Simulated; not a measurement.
**BP (F-43m): H_i (bond centre, by P), q = −1**

How does the lattice of BP (F-43m) respond to H_i (bond centre, by P) at charge −1, and which states lie at the filling edge? The model is a cell of 54 host atoms with 1 H put in.

Calculated with an electronic-structure code; plane-wave PAW DFT, r2SCAN; relaxation and single points of a defect supercell at fixed charge in a uniform background.

## Step 1: The structure

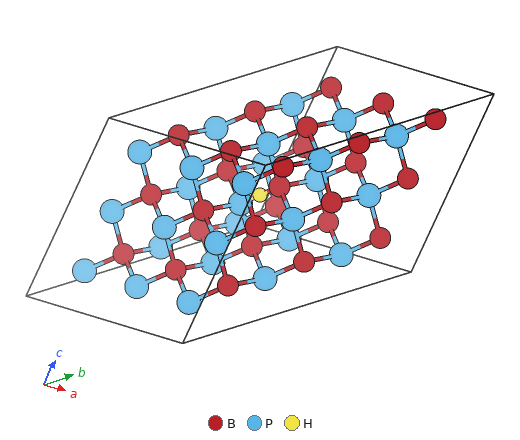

The cell as given, from a free direction (boron red, phosphorus blue, hydrogen yellow).

The cell holds 55 atoms: 27 B, 27 P and 1 H. Its edges and angles: a = 9.623 Å, b = 9.623 Å, c = 9.623 Å, α = 60.0°, β = 60.0°, γ = 60.0°. It derives from BP (space group F-43m). Nearest the centre at fractional (0.292, 0.625, 0.625): H55 at 0.00 Å, B35 at 0.98 Å, P10 at 0.98 Å, P28 at 2.47 Å, P16 at 2.47 Å, P12 at 2.47 Å, B29 at 2.47 Å, B33 at 2.47 Å. The cell carries charge −1.

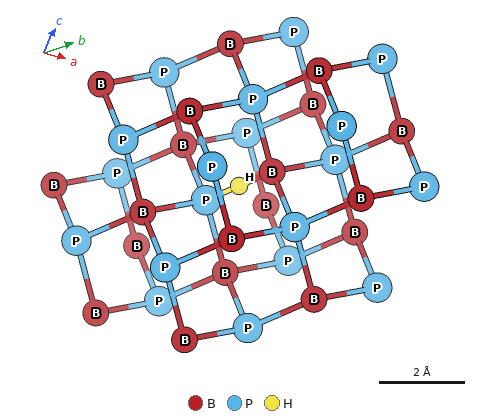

The atoms within 5 Å of the centre.

Coordinates:

```xyz
55
Lattice="0.0000 6.8048 6.8048 6.8048 0.0000 6.8048 6.8048 6.8048 0.0000" Properties=species:S:1:pos:R:3 pbc="T T T"
B     0.0000    0.0000    0.0000
P     3.4024    3.4024    3.4024
B     2.2683    2.2683    0.0000
P     5.6707    5.6707    3.4024
B     4.5365    4.5365    0.0000
P     7.9389    7.9389    3.4024
B     2.2683    0.0000    2.2683
P     5.6707    3.4024    5.6707
B     4.5365    2.2683    2.2683
P     7.9389    5.6707    5.6707
B     6.8048    4.5365    2.2683
P    10.2072    7.9389    5.6707
B     4.5365    0.0000    4.5365
P     7.9389    3.4024    7.9389
B     6.8048    2.2683    4.5365
P    10.2072    5.6707    7.9389
B     9.0731    4.5365    4.5365
P    12.4755    7.9389    7.9389
B     0.0000    2.2683    2.2683
P     3.4024    5.6707    5.6707
B     2.2683    4.5365    2.2683
P     5.6707    7.9389    5.6707
B     4.5365    6.8048    2.2683
P     7.9389   10.2072    5.6707
B     2.2683    2.2683    4.5365
P     5.6707    5.6707    7.9389
B     4.5365    4.5365    4.5365
P     7.9389    7.9389    7.9389
B     6.8048    6.8048    4.5365
P    10.2072   10.2072    7.9389
B     4.5365    2.2683    6.8048
P     7.9389    5.6707   10.2072
B     6.8048    4.5365    6.8048
P    10.2072    7.9389   10.2072
B     9.0731    6.8048    6.8048
P    12.4755   10.2072   10.2072
B     0.0000    4.5365    4.5365
P     3.4024    7.9389    7.9389
B     2.2683    6.8048    4.5365
P     5.6707   10.2072    7.9389
B     4.5365    9.0731    4.5365
P     7.9389   12.4755    7.9389
B     2.2683    4.5365    6.8048
P     5.6707    7.9389   10.2072
B     4.5365    6.8048    6.8048
P     7.9389   10.2072   10.2072
B     6.8048    9.0731    6.8048
P    10.2072   12.4755   10.2072
B     4.5365    4.5365    9.0731
P     7.9389    7.9389   12.4755
B     6.8048    6.8048    9.0731
P    10.2072   10.2072   12.4755
B     9.0731    9.0731    9.0731
P    12.4755   12.4755   12.4755
H     8.5060    6.2377    6.2377
```

The host's dielectric constants go in as inputs: 9.31 for the electrons alone, 9.42 with the ions, computed on the host (DFPT, PBEsol, on the r2SCAN cell), and a cell off the functional's own equilibrium shifts the ionic part.

The cell's shortest repeat is 9.6 Å.

## Step 2: Geometry, r2SCAN

Each atom starts 0.05 Å or so off its site in a random direction: a symmetric start keeps its symmetry, and would miss off-centre moves and Jahn–Teller distortions. Forces are taken on a 2×2×2 shifted mesh. The cell holds 1 electron more than the neutral one, with a uniform background that keeps it neutral on the whole.

Contents of qm1.relax/input.yaml:

```yaml
crystal:
  lattice:
    - [0.0, 2.26826757, 2.26826757]
    - [2.26826757, 0.0, 2.26826757]
    - [2.26826757, 2.26826757, 0.0]
  atoms:
    - { symbol: B, position: [0.0, 0.0, 0.0] }
    - { symbol: P, position: [0.75, 0.75, 0.75] }
  supercell: [3, 3, 3]
  defects: [{ interstitial: { symbol: H, position: [0.291667, 0.625, 0.625] } }]
total_charge: -1
basis:
  ecutwfc: 500
  xc_grid: 2
hamiltonian:
  xc: r2scan
kpoints:
  mp_grid: { grid: [2, 2, 2], shift: [0.5, 0.5, 0.5] }
scf:
  occupations: { method: fixed }
  max_iter: 60
output:
  forces: true
  charged_corrections: { epsilon: 9.31, static_epsilon: 9.42 }
relax:
  f_tol: 0.02
  max_steps: 80
  random_displacement: { amplitude: 0.05, seed: 5827 }
checkpoint:
  write: "../qm1.relax.run"
  compress: false
  write_wavefunctions: true
  write_every: 100000
```

The run is started by

```sh
dft run input.yaml --threads 4 --pin off --max-ram 7536MiB --backend cpu --events-out ev --progress --plain --runs-dir out
```

Numbers of over 12 decimals in the logs are rounded to 6 here.

Log:

```text
[... repeated set-up lines and file paths are left out, and long positions are rounded to six places ...]
Engine: dft, aarch64-unknown-linux-gnu
Pseudopotentials: kind: paw
Pseudopotential: B, paw, valence charge 3, recommended cutoff 500 eV (meta_gga), B.paw
Pseudopotential: P, paw, valence charge 5, recommended cutoff 500 eV (meta_gga), P.paw
Pseudopotential: H, paw, valence charge 1, recommended cutoff 500 eV (meta_gga), H.paw
Functional definition: r2SCAN
  parameter k0 = 0.174
  parameter k1 = 0.065
  parameter a1 = 4.9479
  exchange = r2scan_x(k0 = k0, k1 = k1, a1 = a1)
  correlation = r2scan_c
Crystal: 55 atoms, lattice volume = 630.197 Å³
Basis set: ecut = 500 eV, 16049 PW (Γ), exchange–correlation on 144×144×144 points (8 copies of the dense FFT grid, shifted against one another)
Bands: 164, of which v1, the nominal top of the filled ones, is band 109 counted from 1 (108 counted from 0)
Symmetry: 1 space group operations
k-points: 4 of 8 (time reversal used)
Non-local potential: B, projectors of the file, l = 0: 2, l = 1: 2, l = 2: 1
Non-local potential: P, projectors of the file, l = 0: 2, l = 1: 2, l = 2: 2
Non-local potential: H, projectors of the file, l = 0: 2, l = 1: 1
PAW form: soft (Blöchl's): semilocal exchange-correlation on the pseudo side does not see the compensation charge
PAW frozen core: B, regenerated for the run's functional (the file was generated under x = pbe(κ = 0.804, μ = 0.219515), c = pbe(β = 0.066725))
PAW frozen core: P, regenerated for the run's functional (the file was generated under x = pbe(κ = 0.804, μ = 0.219515), c = pbe(β = 0.066725))
PAW one-centre angular grid: B, 302 points (default); XC on 160 Gauss nodes
PAW one-centre angular grid: P, 302 points (default); XC on 160 Gauss nodes
PAW one-centre angular grid: H, 302 points (default); XC on 160 Gauss nodes
Initial density: superposition of atomic densities (neutral atoms scaled as one to the charged cell's electrons: chi_scale 0, normalization atom), corrected by the library's trained network
Initial wavefunctions: pseudopotential atomic-orbital guess
Functional: x = r2scan, c = r2scan; τ floored in thin density (d = 2e-4 eV/Å³)
SCF iter   1: F=—  HF=-24745.957473 eV  |F-HF|=—  |Δ(HF+E_count)|=         —  Δρ=9.30e-3  dr2=1.26e0  dr2_τ=3.66e0  ethr=1.77e-3  ⟨swp⟩=6.0  Hψ=2331  notcnv=0  defer=210
preconditioner: auto → Resta (q_TF=auto, 2.286 Å⁻¹)  ε∞=4.6  [insulator: Δε(μ)=0.044 eV  Ē_g=11.565 eV  n_scr=136 (ndim 8)  ℏωp=21.8 eV  f_vac=0.000  ε∞_Penn≈4.6]
SCF iter   2: F=—  HF=-24746.546400 eV  |F-HF|=—  |Δ(HF+E_count)|=   5.89e-1  Δρ=5.25e-3  dr2=2.12e-1  dr2_τ=4.21e-3  ethr=5.78e-4  ⟨swp⟩=3.2  Hψ=1147  notcnv=0  defer=212
SCF iter   3: F=—  HF=-24746.495057 eV  |F-HF|=—  |Δ(HF+E_count)|=   5.13e-2  Δρ=1.38e-3  dr2=8.10e-3  dr2_τ=8.00e-4  ethr=9.72e-5  ⟨swp⟩=3.8  Hψ=924  notcnv=0  defer=212
SCF iter   4: F=—  HF=-24746.496200 eV  |F-HF|=—  |Δ(HF+E_count)|=   1.14e-3  Δρ=3.06e-4  dr2=5.27e-4  dr2_τ=4.07e-5  ethr=3.71e-6  ⟨swp⟩=2.5  Hψ=1102  notcnv=0  defer=212
SCF iter   5: F=—  HF=-24746.496309 eV  |F-HF|=—  |Δ(HF+E_count)|=   1.09e-4  Δρ=6.38e-5  dr2=3.71e-5  dr2_τ=2.30e-6  ethr=2.42e-7  ⟨swp⟩=2.0  Hψ=901  notcnv=0  defer=212
SCF iter   6: F=-24746.496317 eV  HF=-24746.496317 eV  |F-HF|=2.05e-7  |Δ(HF+E_count)|=   8.49e-6  Δρ=1.73e-5  dr2=2.25e-6  dr2_τ=9.49e-8  ethr=4.59e-9  ⟨swp⟩=6.0  Hψ=1998  notcnv=0
SCF 1 converged in 6 iterations: F = -24746.496317 eV  dr2 = 2.25e-6
  greatest PAW one-centre occupation: 0.788 electrons in one spin orbital (limit 2), on the P atom at site 9 (counted from 0), in its partial waves of l = 0
relax step   1: F+E_penalty+E_count = -24746.49631724 eV  Δ(F+E_penalty+E_count) = +0.000e0 eV  max|allowed force component| = 1.339e1 eV/Å  Δτ_max = 0.0000 Å  (6 SCF iters, dr2 threshold 1.00e-5 eV, accepted)
[... the SCF cycles and remarks between the steps are left out from here to the last step ...]
relax step   2: F+E_penalty+E_count = -24750.57330937 eV  Δ(F+E_penalty+E_count) = -4.077e0 eV  max|allowed force component| = 6.572e0 eV/Å  Δτ_max = 0.1410 Å  (5 SCF iters, dr2 threshold 1.00e-4 eV, accepted)
relax step   3: F+E_penalty+E_count = -24752.35271231 eV  Δ(F+E_penalty+E_count) = -1.779e0 eV  max|allowed force component| = 3.184e0 eV/Å  Δτ_max = 0.2000 Å  (6 SCF iters, dr2 threshold 1.00e-4 eV, accepted)
relax step   4: F+E_penalty+E_count = -24752.96951448 eV  Δ(F+E_penalty+E_count) = -6.168e-1 eV  max|allowed force component| = 1.144e0 eV/Å  Δτ_max = 0.1356 Å  (5 SCF iters, dr2 threshold 1.00e-4 eV, accepted)
relax step   5: F+E_penalty+E_count = -24753.06408464 eV  Δ(F+E_penalty+E_count) = -9.457e-2 eV  max|allowed force component| = 8.161e-1 eV/Å  Δτ_max = 0.0738 Å  (5 SCF iters, dr2 threshold 1.00e-4 eV, accepted)
relax step   6: F+E_penalty+E_count = -24753.15138747 eV  Δ(F+E_penalty+E_count) = -8.730e-2 eV  max|allowed force component| = 4.410e-1 eV/Å  Δτ_max = 0.0888 Å  (5 SCF iters, dr2 threshold 8.60e-5 eV, accepted)
relax step   7: F+E_penalty+E_count = -24753.15331398 eV  Δ(F+E_penalty+E_count) = -1.927e-3 eV  max|allowed force component| = 2.067e-1 eV/Å  Δτ_max = 0.0516 Å  (4 SCF iters, dr2 threshold 5.68e-5 eV, accepted)
relax step   8: F+E_penalty+E_count = -24753.16580056 eV  Δ(F+E_penalty+E_count) = -1.249e-2 eV  max|allowed force component| = 2.531e-2 eV/Å  Δτ_max = 0.0235 Å  (4 SCF iters, dr2 threshold 9.39e-6 eV, accepted)
SCF iter   1: F=—  HF=-24753.166219 eV  |F-HF|=—  |Δ(HF+E_count)|=         —  Δρ=1.33e-4  dr2=1.45e-4  dr2_τ=7.08e-5  ethr=6.22e-7  ⟨swp⟩=6.0  Hψ=1320  notcnv=0  defer=212
SCF iter   2: F=—  HF=-24753.166251 eV  |F-HF|=—  |Δ(HF+E_count)|=   3.22e-5  Δρ=7.06e-5  dr2=2.55e-5  dr2_τ=4.48e-7  ethr=6.64e-8  ⟨swp⟩=2.0  Hψ=960  notcnv=0  defer=212
SCF iter   3: F=—  HF=-24753.166035 eV  |F-HF|=—  |Δ(HF+E_count)|=   2.16e-4  Δρ=1.79e-5  dr2=1.69e-6  dr2_τ=6.77e-8  ethr=1.17e-8  ⟨swp⟩=2.0  Hψ=813  notcnv=0  defer=211
SCF iter   4: F=-24753.166036 eV  HF=-24753.166036 eV  |F-HF|=2.11e-8  |Δ(HF+E_count)|=   5.18e-7  Δρ=3.64e-6  dr2=7.81e-8  dr2_τ=3.83e-9  ethr=4.59e-11  ⟨swp⟩=4.0  Hψ=2430  notcnv=0
SCF 9 converged in 4 iterations: F = -24753.166036 eV  dr2 = 7.81e-8
relax step   9: F+E_penalty+E_count = -24753.16603584 eV  Δ(F+E_penalty+E_count) = -2.353e-4 eV  max|allowed force component| = 1.879e-3 eV/Å  Δτ_max = 0.0062 Å  (4 SCF iters, accepted)
NSCF: frozen V_eff on 4 k-points
the band table was solved once a step of the walk had ended and its energy, with any forces and stress, was formed, with the checks that follow a solve (3788 applications of the Hamiltonian). They found nothing against the state; [...]
iter 1 solved again at ethr=3.58e-11 eV; its pass at ethr=3.10e-3 eV (dr2=7.80e-8 eV) is discarded
SCF iter   1: F=—  HF=-24753.166036 eV  |F-HF|=—  |Δ(HF+E_count)|=         —  Δρ=3.64e-6  dr2=7.82e-8  dr2_τ=3.83e-9  ethr=3.58e-11  ⟨swp⟩=1.0  Hψ=1828  notcnv=0
SCF iter   2: F=-24753.166036 eV  HF=-24753.166036 eV  |F-HF|=1.47e-8  |Δ(HF+E_count)|=   2.29e-8  Δρ=2.19e-6  dr2=2.52e-8  dr2_τ=7.72e-10  ethr=3.58e-11  ⟨swp⟩=4.5  Hψ=1529  notcnv=0
SCF 10 converged in 2 iterations: F = -24753.166036 eV  dr2 = 2.52e-8
NSCF: frozen V_eff on 4 k-points
the band table was solved once a step of the walk had ended and its energy, with any forces and stress, was formed, with the checks that follow a solve (2441 applications of the Hamiltonian). They found nothing against the state; [...]
SCF converged after 2 iterations
Free energy (F): -24753.166036 eV
Harris-Foulkes:  -24753.166036 eV  (|F-HF|=1.47e-8)
Internal energy: -24753.166036 eV  (E = F + TS)
E sigma→0 (E₀):  -24753.166036 eV
Fermi energy:    10.339611 eV
--- Per-component energies (eV) ---
  E_band       = 526.772938
  E_kinetic    = 3325.728898
  E_local      = -1840.014461  (includes V_loc(G=0)·N_el)
  E_nonlocal   = 1199.219235
  E_hartree    = 474.707430
  E_xc         = -2483.663559
  E_vxc        = -2954.361145  (∫ρ·V_xc dr)
  E_paw        = -17709.354476  (= ΣΔE_a)
  E_vpaw       = -288.560650  (= ΣTr[D̂ρ^β])
  E_aug_tail   = -0.000522  (compensation charges beyond the density's cutoff)
  E_vtau       = 135.346389  (kinetic-family band-sum trace: ∫τ·v_τ [+ j·A + Jᵃ·Aᵃ] dr)
  E_ewald      = -7716.837908
  E_core_change = -2.950674  (= ΣΔE_core)
  E_smearing   = -0.000000  (= −TS)
  E_closure    = 0.000000  (closes the sum)
  E_deformation_potential = -16.307025  (in the stress; not in F)
  Σ components = -24753.166036   (vs F -24753.166036, Δ=0.00e0)
--- Forces (eV/Å), atoms counted from 1 ---
  atom   1  B      0.00038343    -0.00016326    -0.00009805
  atom   2  P     -0.00037653    -0.00022550    -0.00027926
  [... 7 atoms left out ...]
  atom  10  P     -0.00110287    -0.00092613    -0.00122683
  [... 1 atom left out ...]
  atom  12  P     -0.00079277    -0.00080435     0.00091995
  [... 3 atoms left out ...]
  atom  16  P     -0.00067782     0.00111688    -0.00019183
  atom  17  B     -0.00188404    -0.00085238    -0.00084185
  [... 10 atoms left out ...]
  atom  28  P      0.00158695    -0.00079077    -0.00032250
  atom  29  B     -0.00078594    -0.00184281    -0.00077178
  [... 3 atoms left out ...]
  atom  33  B     -0.00083221    -0.00079726    -0.00195365
  [... 1 atom left out ...]
  atom  35  B      0.00044240     0.00067867     0.00097534
  [... 15 atoms left out ...]
  atom  51  B      0.00011465     0.00005621    -0.00041916
  [... 3 atoms left out ...]
  atom  55  H      0.00116661     0.00114420     0.00030178
  max |Σ_I F_I| component: 4.60e-3 eV/Å
--- Charged-cell corrections in eV (Makov–Payne, q = -1.000 e, ε = 9.420) ---
  F (periodic)     = -24753.166036  (uncorrected; the corrections below are reported, never added to it)
  E_corr1          = +0.257485  (monopole, q²α_M/2εL)
  F Makov-Payne    = -24752.908551  (F + E_corr1; no measured alignment; for a localised charge, not one spread in a band: unchecked)
  no potential alignment in this run, which stands beside a crystal: run the host's input off dft write-host-input, and read the two finished runs by dft place-levels (neither reads a slab, a wire or a sheet, whose cell leaves a vacuum)
--- Band table (eV) ---
  k-point 0: bands = ["-6.9775", "-5.9546", "-5.3342", "-5.2676", [... 156 left out ...] "15.7879", "15.7880", "16.5849", "16.8129"]
  k-point 1: bands = ["-6.6301", "-6.2934", "-5.9318", "-5.6251", [... 156 left out ...] "15.7198", "15.7828", "15.8382", "15.8681"]
  [... further k-points left out ...]
--- Relaxed structure (9 steps of the walk, 9 accepted, 0 SCFs on fresh bases) ---
  F+E_penalty+E_count = -24753.16603584 eV   max|allowed force component| = 1.879e-3 eV/Å
  atoms:
    - { symbol: B, position: [2.2682825313724965e-5, 0.000558, 0.000941] }
    - { symbol: P, position: [0.250312, 0.250116, 0.250501] }
    [... 7 atoms left out ...]
    - { symbol: P, position: [0.221096, 0.555073, 0.555453] }
    [... 1 atom left out ...]
    - { symbol: P, position: [0.250946, 0.584918, 0.919771] }
    [... 3 atoms left out ...]
    - { symbol: P, position: [0.250944, 0.919390, 0.585306] }
    - { symbol: B, position: [-0.008616, 0.668291, 0.668673] }
    [... 10 atoms left out ...]
    - { symbol: P, position: [0.585419, 0.584916, 0.585304] }
    - { symbol: B, position: [0.334315, 0.325359, 0.668671] }
    [... 3 atoms left out ...]
    - { symbol: B, position: [0.334315, 0.668288, 0.325737] }
    [... 1 atom left out ...]
    - { symbol: B, position: [0.343868, 0.677841, 0.678223] }
    [... 15 atoms left out ...]
    - { symbol: B, position: [0.665675, 0.667102, 0.335240] }
    [... 3 atoms left out ...]
    - { symbol: H, position: [0.293591, 0.627563, 0.627871] }
```

Elapsed: 3.5 min, on 4 threads of Arm Neoverse V1, shared host; peak memory 3 GiB; 14 min of CPU time.

Step by step:

| step | energy less that of the first step (eV) | largest force component (eV/Å) |
| --- | --- | --- |
| 1 | 0.0000 | 13.3943 |
| 2 | -4.0770 | 6.5715 |
| 3 | -5.8564 | 3.1840 |
| 4 | -6.4732 | 1.1442 |
| 5 | -6.5678 | 0.8161 |
| 6 | -6.6551 | 0.4410 |
| 7 | -6.6570 | 0.2067 |
| 8 | -6.6695 | 0.0253 |
| 9 | -6.6697 | 0.0019 |

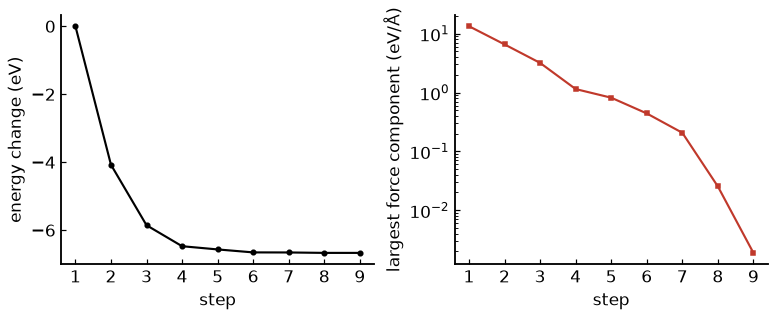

Energy and largest force along the relaxation.

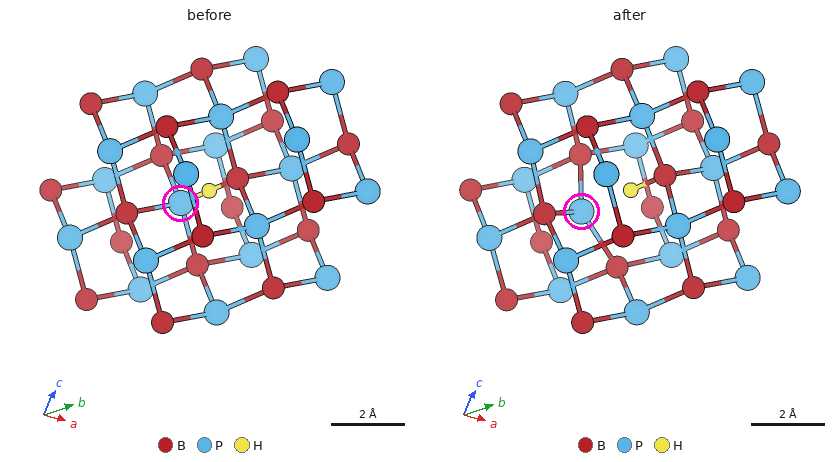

Before and after: the atoms that start within 5 Å of the centre. P10, which moves most, is ringed if it is among them.

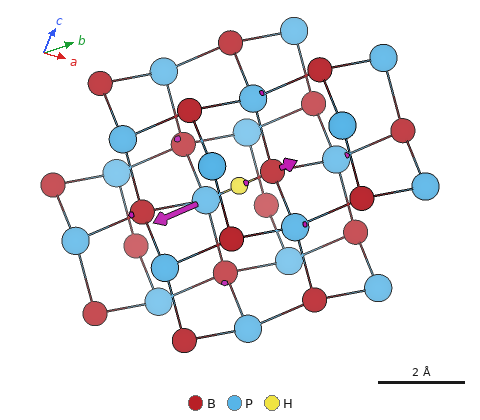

Displacements in the relaxation from the typed sites near the centre, exaggerated, the mean shift taken out; the longest in the cell stands for 0.67 Å.

The atoms that moved most (Å, from the sites as typed, ahead of the random displacement, the mean shift of all atoms taken out):

| atom | dx | dy | dz | length |
| --- | --- | --- | --- | --- |
| P10 | -0.386 | -0.386 | -0.386 | 0.669 |
| B35 | 0.151 | 0.151 | 0.151 | 0.261 |
| B33 | -0.045 | -0.045 | 0.021 | 0.066 |
| B17 | 0.021 | -0.045 | -0.045 | 0.066 |
| B29 | -0.045 | 0.021 | -0.045 | 0.066 |
| H55 | 0.033 | 0.033 | 0.033 | 0.057 |
| P16 | 0.028 | 0.020 | 0.028 | 0.044 |
| P28 | 0.020 | 0.028 | 0.028 | 0.044 |

The largest force component ends at 0.0019 eV/Å, within the tolerance of 0.02 eV/Å. The energy fell by 6.67 eV, counted from the randomly displaced start.

Neighbours of H55 at the end:

| atom | distance (Å) |
| --- | --- |
| B35 | 1.186 |
| P10 | 1.708 |
| P16 | 2.467 |
| P28 | 2.467 |
| P12 | 2.468 |
| B33 | 2.576 |
| B29 | 2.576 |
| B17 | 2.576 |

Among the bonds that opened: P10–B35 1.96 to 2.89 Å.

(Part 1 of 2 ends here.)

[Logs are printed without paths, hosts, clocks, repeated set-up lines and the standing remarks that a program may print on its own settings, such as how far it seeks lower states.]

[Hosts, paths, dates, database ids (printed as entryN), source tags and the programs' standing remarks are cut or masked in the printed files.]

[A defect's name tells the site on which it was built; relaxed atoms can leave that site.]

[For some hosts the program warned that the k-mesh of the response run may be too coarse for force constants and the static dielectric constant; such warnings are not shown here.]
